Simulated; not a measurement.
# AlSiH (triplet): correlated methods under varied settings at scale of all distances = 1.123

Aim: run AlSiH (triplet) at one geometry under a spread of methods and options, and see what each costs and gives.

Program: an electronic-structure code, Gaussian basis. Level of theory: the settings change from run to run. These are calculated values, not measurements.

16 further runs of the same task are left out: 15 that didn't finish, 1 set aside as unsound or not needed.

### 1 The system

The geometry derives from a PBE0/def2-TZVP stationary point (not a proven minimum). All distances are scaled together.

3 atoms, charge 0, spin multiplicity 3.

Atoms are counted from 1 here; the program's logs count them from 0.

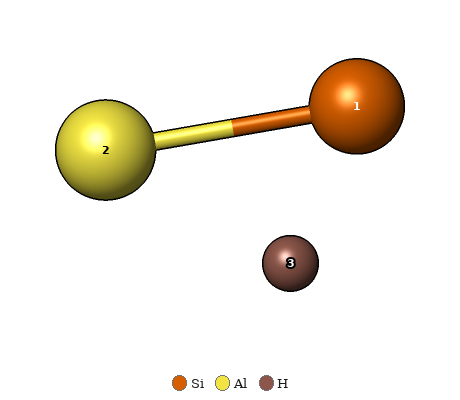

The geometry (silicon orange, aluminium yellow, hydrogen brown); atoms are numbered from 1 in the order of the file.

### 2 NEVPT2(2,4)/6-31G

in.yaml reads:

```yaml
crystal:
  periodic: [false, false, false]
  atoms:
    - {symbol: Si, position_ang: [0.000000, -0.040384, 1.308758]}
    - {symbol: Al, position_ang: [0.000000, -0.013244, -1.375539]}
    - {symbol: H, position_ang: [0.000000, 1.479803, 0.354229]}
basis:
  gaussian: {orbitals: 6-31G}
magnetization: {spin_polarized: false, initial_magnetization: 2}
correlation: {method: sc_nevpt2, electrons: valence, active_space: {window: {electrons: 2, orbitals: 4}}}
output: {forces: true}
```

Command:

```sh
> dft run in.yaml --threads 1 --pin off --events-out ev --progress --plain --max-ram 2393MiB
```

The log of the run:

```text
Functional definition: HF
  name "HF"
  cite "Fock, Z. Phys. 61, 126 (1930) doi:10.1007/BF01340294"
  parent pbe
  exchange = exact_x
  correlation = 0
310 factors; integrals over basis functions are off by at most 2.0e-4 eV
mean field evaluation 1: about -14456.5545 eV, gradient 4.8e0 eV
mean field evaluation 2: about -14456.5562 eV, gradient 4.8e0 eV
mean field evaluation 4: about -14456.8844 eV, gradient 1.2e0 eV
mean field evaluation 8: about -14456.9217 eV, gradient 9.2e-3 eV
mean field -14456.92166968 eV, -531.2820721074 hartree, gradient 2.6e-6 eV, S^2 2.000000; 0 other end points of the search recorded, 0 dependent functions left out
reference -14456.92166968 eV, -531.2820721074 hartree; 15, 13 occupied and 13, 15 virtual orbitals, 310 factors
state -14457.02786329 eV, -531.2859746506 hartree
state -14457.02786329 eV, -531.2859746506 hartree; corrected -14458.79040827 eV, -531.3507469839 hartree
the calculation of the forces begins
Total energy: -14458.79040827 eV, -531.3507469839 hartree
Atom 0 at     0.000000    -0.040384     1.308758 Å, force    -0.000000     0.883230    -1.129979 eV/Å
Atom 1 at     0.000000    -0.013244    -1.375539 Å, force     0.000000     0.057556     0.652539 eV/Å
Atom 2 at     0.000000     1.479803     0.354229 Å, force     0.000000    -0.940786     0.477440 eV/Å
Dipole moment:    -0.000000    -0.066276    -0.405062 e Å
```

Wall time 0.6 s (1 thread of Intel Xeon Platinum 8488C, shared host).

From the report: 8 determinants; active occupations 0.99, 0.99, 0.01, 0.01.

### 3 CCSDT on UHF/6-31G

in.yaml reads:

```yaml
crystal:
  periodic: [false, false, false]
  atoms:
    - {symbol: Si, position_ang: [0.000000, -0.040384, 1.308758]}
    - {symbol: Al, position_ang: [0.000000, -0.013244, -1.375539]}
    - {symbol: H, position_ang: [0.000000, 1.479803, 0.354229]}
basis:
  gaussian: {orbitals: 6-31G}
magnetization: {spin_polarized: true, initial_magnetization: 2}
correlation: {method: ccsdt, electrons: outside_noble_gas}
output: {forces: true}
```

The command is unchanged.

The log of the run (excerpt; [...] marks lines left out):

```text
Functional definition: HF
  name "HF"
  cite "Fock, Z. Phys. 61, 126 (1930) doi:10.1007/BF01340294"
  parent pbe
[...]
567 factors; integrals over basis functions are off by at most 1.2e-7 eV
[...]
mean field -14457.06822628 eV, -531.2874579631 hartree, gradient 1.6e-6 eV, S^2 2.050481; 5 other end points of the search recorded, 0 dependent functions left out
determinant -14457.06822628 eV, -531.2874579631 hartree, with singles and doubles -14459.53423991 eV, -531.3780822923 hartree
determinant -14455.04046062 eV, -531.2129389496 hartree, with singles and doubles -14457.39982131 eV, -531.2996438555 hartree
determinant -14454.86371993 eV, -531.2064438487 hartree, with singles and doubles -14457.25012828 eV, -531.2941427383 hartree
determinant -14454.66897307 eV, -531.1992870339 hartree, with singles and doubles -14457.20210837 eV, -531.2923780390 hartree
10 core orbitals not correlated: weight in the atoms' cores, before any rotation towards them, 1.000 or more for the frozen orbitals, at most 0.000 for the correlated occupied ones
reference -14457.06822628 eV, -531.2874579631 hartree; 5, 3 occupied and 13, 15 virtual orbitals, 567 factors
second order -1.68278045 eV of doubles, -0.00000000 eV of singles
cycle   1  -2.12698863 eV  change   -4.4e-1 eV  update   9.5e-2
[...]
cycle  19  -2.57237556 eV  change    3.1e-8 eV  update   4.4e-7
[...]
Total energy: -14459.64060184 eV, -531.3819910212 hartree
Atom 0 at     0.000000    -0.040384     1.308758 Å, force    -0.000000     0.673110    -0.954233 eV/Å
Atom 1 at     0.000000    -0.013244    -1.375539 Å, force    -0.000000     0.058222     0.608702 eV/Å
Atom 2 at     0.000000     1.479803     0.354229 Å, force     0.000000    -0.731332     0.345531 eV/Å
Dipole moment:    -0.000000    -0.067541    -0.445631 e Å
```

Run time: 4.5 s. Hardware: 1 thread of Intel Xeon Platinum 8488C, shared host.

From the report: ⟨S²⟩ of the determinant 2.050 (pure triplet: 2.00); correlation -2.5724 eV; T1 0.044; largest double amplitude 0.10.

### 4 NEVPT2(8,7)/6-31G

in.yaml reads:

```yaml
crystal:
  periodic: [false, false, false]
  atoms:
    - {symbol: Si, position_ang: [0.000000, -0.040384, 1.308758]}
    - {symbol: Al, position_ang: [0.000000, -0.013244, -1.375539]}
    - {symbol: H, position_ang: [0.000000, 1.479803, 0.354229]}
basis:
  gaussian: {orbitals: 6-31G, point_charges: [{charge: -1.00, position_ang: [2.891, 0.964, -0.057]}]}
magnetization: {spin_polarized: false, initial_magnetization: 2}
correlation: {method: sc_nevpt2, electrons: valence, active_space: {window: {electrons: 8, orbitals: 7}}}
```

The command is unchanged.

The log of the run (excerpt; [...] marks lines left out):

```text
Functional definition: HF
  name "HF"
  cite "Fock, Z. Phys. 61, 126 (1930) doi:10.1007/BF01340294"
  parent pbe
[...]
310 factors; integrals over basis functions are off by at most 2.0e-4 eV
[...]
mean field -14457.49819805 eV, -531.3032591342 hartree, gradient 3.0e-6 eV, S^2 2.000000; 0 other end points of the search recorded, 0 dependent functions left out
reference -14457.49819805 eV, -531.3032591342 hartree; 15, 13 occupied and 13, 15 virtual orbitals, 310 factors
state -14458.53137213 eV, -531.3412275812 hartree
state -14458.53137213 eV, -531.3412275812 hartree; corrected -14459.52339165 eV, -531.3776836262 hartree
state -14458.33690608 eV, -531.3340810857 hartree
state -14458.33690608 eV, -531.3340810857 hartree; corrected -14459.44588068 eV, -531.3748351504 hartree
state -14458.53137213 eV, -531.3412275812 hartree; corrected -14459.52339165 eV, -531.3776836262 hartree
Total energy: -14459.52339165 eV, -531.3776836262 hartree
```

It took 4.5 s on 1 thread of Intel Xeon Platinum 8488C, shared host.

From the report: 1,225 determinants; active occupations 1.99, 1.96, 1.95, 1.00, 1.00, 0.06, 0.05.

### 5 BCCD(T) on ROHF/6-31G*

in.yaml reads:

```yaml
crystal:
  periodic: [false, false, false]
  atoms:
    - {symbol: Si, position_ang: [0.000000, -0.040384, 1.308758]}
    - {symbol: Al, position_ang: [0.000000, -0.013244, -1.375539]}
    - {symbol: H, position_ang: [0.000000, 1.479803, 0.354229]}
basis:
  gaussian: {orbitals: "6-31G*"}
magnetization: {spin_polarized: false, initial_magnetization: 2}
hamiltonian: {pseudopotentials: {relativity: none}}
correlation: {method: bccd_t, electrons: valence, diis_vectors: 1}
output: {forces: true}
```

Same command.

The log of the run (excerpt; [...] marks lines left out):

```text
Functional definition: HF
  name "HF"
  cite "Fock, Z. Phys. 61, 126 (1930) doi:10.1007/BF01340294"
  parent pbe
[...]
362 factors; integrals over basis functions are off by at most 6.8e-4 eV
[...]
mean field -14457.48389694 eV, -531.3027335780 hartree, gradient 9.7e-6 eV, S^2 2.000000; 2 other end points of the search recorded, 0 dependent functions left out
[...]
determinant -14457.48389694 eV, -531.3027335780 hartree, with singles and doubles -14461.34152552 eV, -531.4444988137 hartree
determinant -14455.43642715 eV, -531.2274904511 hartree, with singles and doubles -14459.26627452 eV, -531.3682347460 hartree
determinant -14455.21771761 eV, -531.2194530238 hartree, with singles and doubles -14459.11856432 eV, -531.3628064962 hartree
10 core orbitals not correlated: weight in the atoms' cores, before any rotation towards them, 1.000 or more for the frozen orbitals, at most 0.000 for the correlated occupied ones
reference -14457.48389694 eV, -531.3027335780 hartree; 5, 3 occupied and 25, 27 virtual orbitals, 362 factors
second order -2.87716922 eV of doubles, -0.07963979 eV of singles
cycle   1  -3.85416777 eV  change    3.5e-3 eV  update   1.2e-2
[...]
cycle  24  -3.84602767 eV  change    2.7e-7 eV  update   9.8e-7
perturbative correction -0.17461472 eV, -0.0064169726 hartree
[...]
Total energy: -14461.50453933 eV, -531.4504894606 hartree
Atom 0 at     0.000000    -0.040384     1.308758 Å, force    -0.000000     1.050221    -1.838432 eV/Å
Atom 1 at     0.000000    -0.013244    -1.375539 Å, force     0.000000     0.161831     1.387917 eV/Å
Atom 2 at     0.000000     1.479803     0.354229 Å, force     0.000000    -1.212052     0.450516 eV/Å
Dipole moment:    -0.000000    -0.045841    -0.382190 e Å
```

Run time: 3.6 s. Hardware: 1 thread of Intel Xeon Platinum 8488C, shared host.

From the report: correlation -4.0206 eV; largest double amplitude 0.08.

### 6 All runs side by side

Where basis and cores are those of an earlier FCI/6-31G run (-14459.6475 eV), and the state is the same kind, the miss against it is given.

```csv
level,correlated,functions,energy (eV),from FCI (meV),time
"NEVPT2(2,4)/6-31G",valence,28,-14458.7904,,0.6 s
CCSDT on UHF/6-31G,outside noble gas,28,-14459.6406,6.9,4.5 s
"NEVPT2(8,7)/6-31G (beside a point charge)",valence,28,-14459.5234,,4.5 s
BCCD(T) on ROHF/6-31G*,valence,40,-14461.5045,,3.6 s
```

### 7 Results

| quantity | value |
| --- | --- |
| runs | 4 |
| quickest | NEVPT2(2,4)/6-31G, 0.6 s |
| slowest | CCSDT on UHF/6-31G, 4.5 s |

**Reading.** Total energies in different bases, with other cores or another treatment of relativity can't be set against each other. CCSDT on UHF/6-31G took 8 times as long as NEVPT2(2,4)/6-31G; the jobs differ in more than the method.
